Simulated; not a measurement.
# H₈N₂OSi₂: one molecule under many settings

Aim: run H₈N₂OSi₂ under a spread of inputs, and see what each costs and gives.

Computed with an electronic-structure code, Gaussian basis. Level: the settings change from run to run.

### 1 The geometry

The geometry comes from an earlier relaxation with PBE0-D4 in a triple-zeta def2 set; it is a stationary point, not always the lowest conformer.

SMILES `N[SiH](O)N[SiH3]`, 13 atoms, charge 0, spin multiplicity 1.

Atoms are counted from 1 here; the program's logs count them from 0.

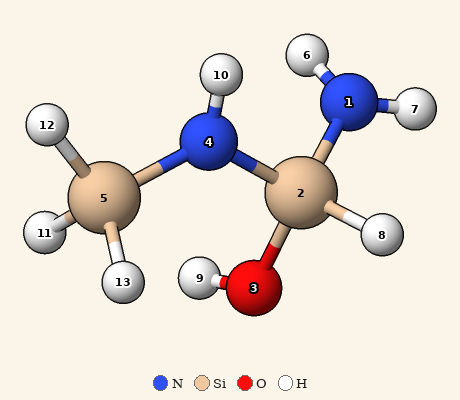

The geometry (nitrogen blue, silicon light orange, oxygen red, hydrogen white); atoms are numbered from 1 in the order of the file.

### 2 wB97X/ANO-RCC-VTZP

This run has a grid of angular degree 11, a point charge of -1.00 e beside it, relativity set to scalar.

in.yaml reads:

```yaml
crystal:
  periodic: [false, false, false]
  atoms:
    - {symbol: N, position_ang: [-1.344878, -0.339060, 1.864606]}
    - {symbol: Si, position_ang: [-1.033323, -0.191058, 0.194993]}
    - {symbol: O, position_ang: [-0.763339, -1.551115, -0.694769]}
    - {symbol: N, position_ang: [0.389903, 0.761903, 0.046802]}
    - {symbol: Si, position_ang: [1.577097, 0.676712, -1.205446]}
    - {symbol: H, position_ang: [-0.616610, -0.557213, 2.524619]}
    - {symbol: H, position_ang: [-2.251396, -0.621028, 2.199368]}
    - {symbol: H, position_ang: [-2.262836, 0.360333, -0.415428]}
    - {symbol: H, position_ang: [-0.005207, -2.092150, -0.467282]}
    - {symbol: H, position_ang: [0.470814, 1.545604, 0.677548]}
    - {symbol: H, position_ang: [2.231935, -0.660274, -1.235159]}
    - {symbol: H, position_ang: [2.610199, 1.705799, -0.914053]}
    - {symbol: H, position_ang: [1.018139, 0.926746, -2.560899]}
basis:
  gaussian: {orbitals: ANO-RCC-VTZP, final_grid: {core_spheres: 5, valence_spheres: 4, degree: 11}, point_charges: [{charge: -1.00, position_ang: [7.310, -0.033, -0.975]}]}
hamiltonian: {xc: {name: wB97X}, pseudopotentials: {relativity: scalar}}
```

Run with:

```
> dft run in.yaml --threads 4 --pin off --events-out ev --progress --plain --max-ram 10444MiB
```

The program printed:

```text
Functional definition: wB97X
  name "wB97X"
  cite "Chai & Head-Gordon, J. Chem. Phys. 128, 084106 (2008) doi:10.1063/1.2834918"
  cite "Becke, J. Chem. Phys. 107, 8554 (1997) doi:10.1063/1.475007"
  parameter omega = 0.3/bohr
  parameter cx = 0.157706
  parameter cx1 = 0.726479
  parameter cx2 = 1.04760
  parameter cx3 = -5.70635
  parameter cx4 = 13.2794
  parameter css1 = -4.33879
  parameter css2 = 18.2308
  parameter css3 = -31.7430
  parameter css4 = 17.2901
  parameter cos1 = 2.37031
  parameter cos2 = -11.3995
  parameter cos3 = 6.58405
  parameter cos4 = -3.78132
  # The coefficients of nought are those of the uniform gas.
  exchange = spin_sum(e_x_unif_sr(omega)*poly(b97_u_x, 1 - cx, cx1, cx2, cx3, cx4)) + cx*exact_x_sr(omega)
      + exact_x_lr(omega)
  correlation = spin_sum(e_c_pw_same_spin*poly(b97_u_same, 1, css1, css2, css3, css4))
      + integral(e_c_pw_opposite_spin*poly(b97_u_opposite, 1, cos1, cos2, cos3, cos4))
1850 factors; their error is unknown
525 factors; integrals over basis functions are off by at most 9.1e-6 eV
mean field evaluation 1: about -20943.4775 eV, gradient 7.9e1 eV
mean field evaluation 2: about -20943.8917 eV, gradient 7.7e1 eV
mean field evaluation 4: about -20954.3053 eV, gradient 3.0e0 eV
mean field evaluation 8: about -20954.3485 eV, gradient 9.6e-2 eV
mean field evaluation 16: about -20954.4308 eV, gradient 2.0e-4 eV
mean field -20954.43077209 eV, -770.0611274509 hartree, gradient 5.0e-5 eV, S^2 0.000000; 0 other end points of the search recorded, 0 dependent functions left out
reference -20954.43071791 eV, -770.0611254598 hartree; 29, 29 occupied and 241, 241 virtual orbitals, 1850 factors
Total energy: -20954.43071791 eV, -770.0611254598 hartree
Relativity: scalar
```

Run time: 8 s. Hardware: 4 threads of AMD EPYC 7B13, shared host; peak memory 1 GiB.

### 3 wPBEh/6-31++G**

in.yaml: that of step 2 with these lines changed.

```diff
@@ -17,3 +17,3 @@
 basis:
-  gaussian: {orbitals: ANO-RCC-VTZP, final_grid: {core_spheres: 5, valence_spheres: 4, degree: 11}, point_charges: [{charge: -1.00, position_ang: [7.310, -0.033, -0.975]}]}
-hamiltonian: {xc: {name: wB97X}, pseudopotentials: {relativity: scalar}}
+  gaussian: {orbitals: "6-31++G**"}
+hamiltonian: {xc: {name: wPBEh}}
```

Same command.

The program printed, shortened:

```text
Functional definition: wPBEh
  name "wPBEh"
  cite "Heyd, Scuseria & Ernzerhof, J. Chem. Phys. 118, 8207 (2003) doi:10.1063/1.1564060"
  cite "Krukau, Vydrov, Izmaylov & Scuseria, J. Chem. Phys. 125, 224106 (2006) doi:10.1063/1.2404663"
  cite "Heyd & Scuseria, J. Chem. Phys. 120, 7274 (2004) doi:10.1063/1.1668634"
  cite "Ernzerhof & Perdew, J. Chem. Phys. 109, 3313 (1998) doi:10.1063/1.476928"
  cite "Perdew, Burke & Ernzerhof, Phys. Rev. Lett. 77, 3865 (1996) doi:10.1103/PhysRevLett.77.3865"
  parent pbe
[...]
1544 factors; their error is unknown
166 factors; integrals over basis functions are off by at most 1.2e-6 eV
[...]
mean field -20904.49245000 eV, -768.2259279636 hartree, gradient 3.8e-5 eV, S^2 0.000000; 0 other end points of the search recorded, 0 dependent functions left out
reference -20904.49255402 eV, -768.2259317864 hartree; 29, 29 occupied and 122, 122 virtual orbitals, 1544 factors
Total energy: -20904.49255402 eV, -768.2259317864 hartree
```

It took 2 s on 4 threads of AMD EPYC 7B13, shared host; peak memory 0.36 GiB.

### 4 PBEsol/pcseg-2

Set apart from the defaults: D3(BJ) dispersion.

in.yaml: that of step 3 with these lines changed.

```diff
@@ -17,3 +17,4 @@
 basis:
-  gaussian: {orbitals: "6-31++G**"}
-hamiltonian: {xc: {name: wPBEh}}
+  gaussian: {orbitals: pcseg-2}
+hamiltonian: {xc: {name: PBEsol}, dispersion: d3bj}
+output: {forces: true}
```

The command is unchanged.

The program printed, shortened:

```text
Functional definition: PBEsol
  name "PBEsol"
  cite "Perdew et al., Phys. Rev. Lett. 100, 136406 (2008) doi:10.1103/PhysRevLett.100.136406"
  cite "Perdew, Burke & Ernzerhof, Phys. Rev. Lett. 77, 3865 (1996) doi:10.1103/PhysRevLett.77.3865"
  parent pbesol
[...]
1390 factors; their error is unknown
[...]
mean field -20857.41767207 eV, -766.4959617832 hartree, gradient 4.8e-5 eV, S^2 0.000000; 0 other end points of the search recorded, 0 dependent functions left out
[...]
reference -20857.41773442 eV, -766.4959640744 hartree; 29, 29 occupied and 241, 241 virtual orbitals, 1390 factors
Total energy: -20857.54337635 eV, -766.5005813303 hartree
Atom 0 at    -1.344878    -0.339060     1.864606 Å, force     0.045581     0.195782    -0.263323 eV/Å
Atom 1 at    -1.033323    -0.191058     0.194993 Å, force     0.016951     0.043408     0.028289 eV/Å
[...]
Atom 3 at     0.389903     0.761903     0.046802 Å, force    -0.000706    -0.207727    -0.109113 eV/Å
Atom 4 at     1.577097     0.676712    -1.205446 Å, force    -0.046945    -0.019431     0.000646 eV/Å
Atom 5 at    -0.616610    -0.557213     2.524619 Å, force     0.340323    -0.086378     0.306001 eV/Å
Atom 6 at    -2.251396    -0.621028     2.199368 Å, force    -0.419786    -0.111825     0.155924 eV/Å
Atom 7 at    -2.262836     0.360333    -0.415428 Å, force    -0.182086     0.062157    -0.089924 eV/Å
Atom 8 at    -0.005207    -2.092150    -0.467282 Å, force     0.436505    -0.311543     0.118327 eV/Å
Atom 9 at     0.470814     1.545604     0.677548 Å, force     0.041894     0.358679     0.293816 eV/Å
Atom 10 at     2.231935    -0.660274    -1.235159 Å, force     0.094387    -0.186756    -0.007188 eV/Å
Atom 11 at     2.610199     1.705799    -0.914053 Å, force     0.134971     0.134087     0.042766 eV/Å
Atom 12 at     1.018139     0.926746    -2.560899 Å, force    -0.071014     0.035801    -0.196578 eV/Å
Dipole moment:     0.132559    -0.046383     0.507185 e Å
```

Run time: 2.5 s. Hardware: 4 threads of AMD EPYC 7B13, shared host; peak memory 0.37 GiB.

Largest force 0.549 eV/Å, dipole 2.53 D.

### 5 r2SCAN/aug-pcseg-2

Options: high accuracy.

in.yaml: that of step 4 with these lines changed.

```diff
@@ -17,4 +17,4 @@
 basis:
-  gaussian: {orbitals: pcseg-2}
-hamiltonian: {xc: {name: PBEsol}, dispersion: d3bj}
-output: {forces: true}
+  gaussian: {orbitals: aug-pcseg-2}
+hamiltonian: {xc: {name: r2SCAN}}
+accuracy: high
```

The command is unchanged.

The program printed:

```text
Functional definition: r2SCAN
  name "r2SCAN"
  cite "Furness, Kaplan, Ning, Perdew & Sun, J. Phys. Chem. Lett. 11, 8208 (2020) doi:10.1021/acs.jpclett.0c02405"
  cite "Furness, Kaplan, Ning, Perdew & Sun, J. Phys. Chem. Lett. 11, 9248 (2020) doi:10.1021/acs.jpclett.0c03077"
  parent r2scan
  parameter k0 = 0.174
  parameter k1 = 0.065
  parameter a1 = 4.9479
  exchange = r2scan_x(k0 = k0, k1 = k1, a1 = a1)
  correlation = r2scan_c
6493 factors; integrals over basis functions are off by at most 3.7e-9 eV
mean field evaluation 1: about -20895.7421 eV, gradient 1.1e2 eV
mean field evaluation 2: about -20842.2725 eV, gradient 1.8e2 eV
mean field evaluation 4: about -20915.3328 eV, gradient 8.1e0 eV
mean field evaluation 8: about -20915.4886 eV, gradient 2.8e-1 eV
mean field evaluation 16: about -20915.4888 eV, gradient 1.9e-5 eV
mean field -20915.48881350 eV, -768.6300368687 hartree, gradient 3.1e-8 eV, S^2 0.000000; 0 other end points of the search recorded, 0 dependent functions left out
reference -20915.48881656 eV, -768.6300369810 hartree; 29, 29 occupied and 393, 393 virtual orbitals, 6493 factors
Total energy: -20915.48881656 eV, -768.6300369810 hartree
```

Wall time 49 s (4 threads of AMD EPYC 7B13, shared host); peak memory 6.7 GiB.

### 6 B2PLYP/STO-3G

Set apart from the defaults: relativity set to scalar.

in.yaml: that of step 5 with these lines changed.

```diff
@@ -17,4 +17,4 @@
 basis:
-  gaussian: {orbitals: aug-pcseg-2}
-hamiltonian: {xc: {name: r2SCAN}}
-accuracy: high
+  gaussian: {orbitals: STO-3G}
+hamiltonian: {xc: {name: B2PLYP}, pseudopotentials: {relativity: scalar}}
+output: {forces: true}
```

Launched as before.

The program printed, shortened:

```text
Functional definition: B2PLYP
  name "B2PLYP"
  cite "Grimme, J. Chem. Phys. 124, 034108 (2006) doi:10.1063/1.2148954"
  cite "Becke, Phys. Rev. A 38, 3098 (1988) doi:10.1103/PhysRevA.38.3098"
  cite "Lee, Yang & Parr, Phys. Rev. B 37, 785 (1988) doi:10.1103/PhysRevB.37.785"
[...]
513 factors; integrals over basis functions are off by at most 3.3e-5 eV
[...]
mean field -20672.70376450 eV, -759.7078508834 hartree, gradient 2.1e-6 eV, S^2 0.000000; 0 other end points of the search recorded, 0 dependent functions left out
13 core orbitals not correlated: weight in the atoms' cores, before any rotation towards them, 0.999 or more for the frozen orbitals, at most 0.000 for the correlated occupied ones
reference -20672.70390397 eV, -759.7078560090 hartree; 16, 16 occupied and 12, 12 virtual orbitals, 513 factors
second order -6.92570982 eV of doubles, -0.00000000 eV of singles
[...]
Atom 3 at     0.389903     0.761903     0.046802 Å, force    -0.101402    -0.772140    -0.626181 eV/Å
Atom 4 at     1.577097     0.676712    -1.205446 Å, force     1.082070     0.125470    -0.741817 eV/Å
Atom 5 at    -0.616610    -0.557213     2.524619 Å, force     0.858953    -0.375856     0.876234 eV/Å
Atom 6 at    -2.251396    -0.621028     2.199368 Å, force    -1.104288    -0.390307     0.533867 eV/Å
Atom 7 at    -2.262836     0.360333    -0.415428 Å, force     0.711906    -0.383429     0.372905 eV/Å
Atom 8 at    -0.005207    -2.092150    -0.467282 Å, force     2.373629    -1.155926     1.224052 eV/Å
Atom 9 at     0.470814     1.545604     0.677548 Å, force     0.128385     0.934067     0.715367 eV/Å
Atom 10 at     2.231935    -0.660274    -1.235159 Å, force    -0.499333     0.958198    -0.010432 eV/Å
Atom 11 at     2.610199     1.705799    -0.914053 Å, force    -0.767440    -0.798788    -0.283758 eV/Å
Atom 12 at     1.018139     0.926746    -2.560899 Å, force     0.382212    -0.195604     0.930718 eV/Å
Dipole moment:     0.133343    -0.046433     0.318440 e Å
```

Run time: 1.4 s. Hardware: 4 threads of AMD EPYC 7B13, shared host.

Largest force 3.312 eV/Å, dipole 1.67 D.

(Continued in part 2 of 2.)
